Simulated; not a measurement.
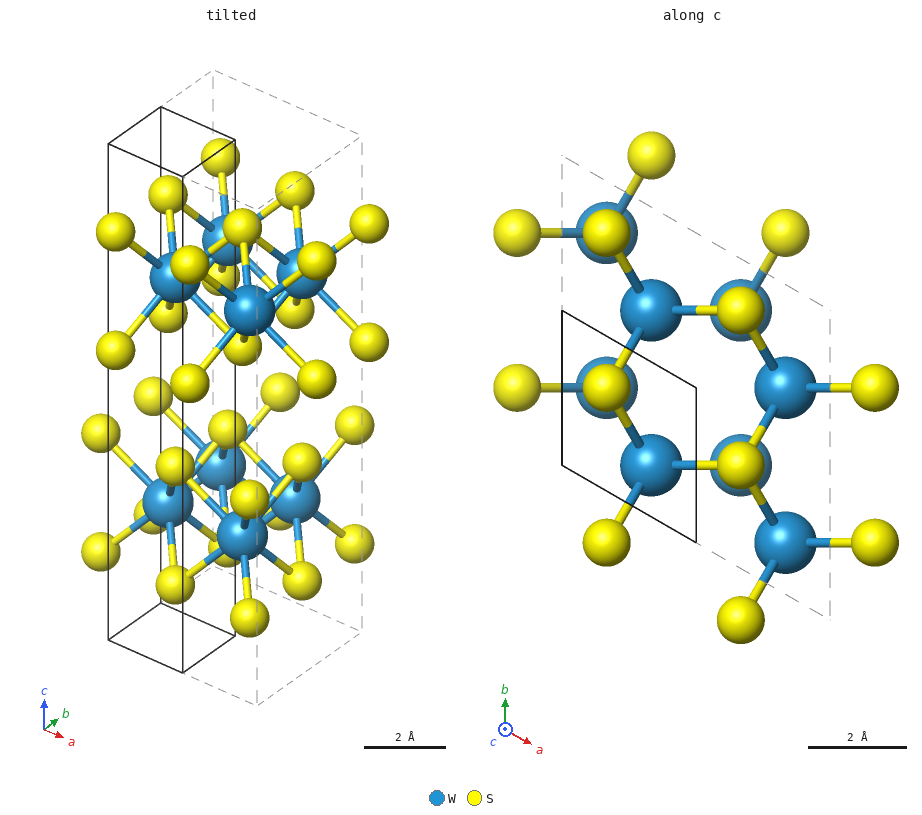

Ball-and-stick drawing of the structure, looking slightly off an axis and along the c axis. One conventional unit cell is drawn solid; the view covers 2×2×1 cells. A few atoms beyond the faces are included.

The structure is one of WS2. It is primitive hexagonal, space group P6_3/mmc (No. 194). It adopts the structure known as 2H molybdenite (MoS₂) type. The cell comprises 2 formula units: 2 W, 4 S. W is coordinated by six S in a trigonal prismatic arrangement at about 2.4 Å. The S atoms are each bonded to three W in a trigonal pyramidal arrangement at about 2.4 Å. Not all metal-metal contacts are counted. The bonds build WS2 layers parallel to (001).

Its origin is a structure listed in the Materials Project. Earlier steps of the study may have refined or changed the cell and positions. A calculation with the program used it as input.

Run time: the r2SCAN phonon run behind this took 93 s of wall time on 8 threads of Intel Xeon 6975P-C (Granite Rapids), with a peak memory of 3.3 GiB. The host was shared, and the program was a development build.
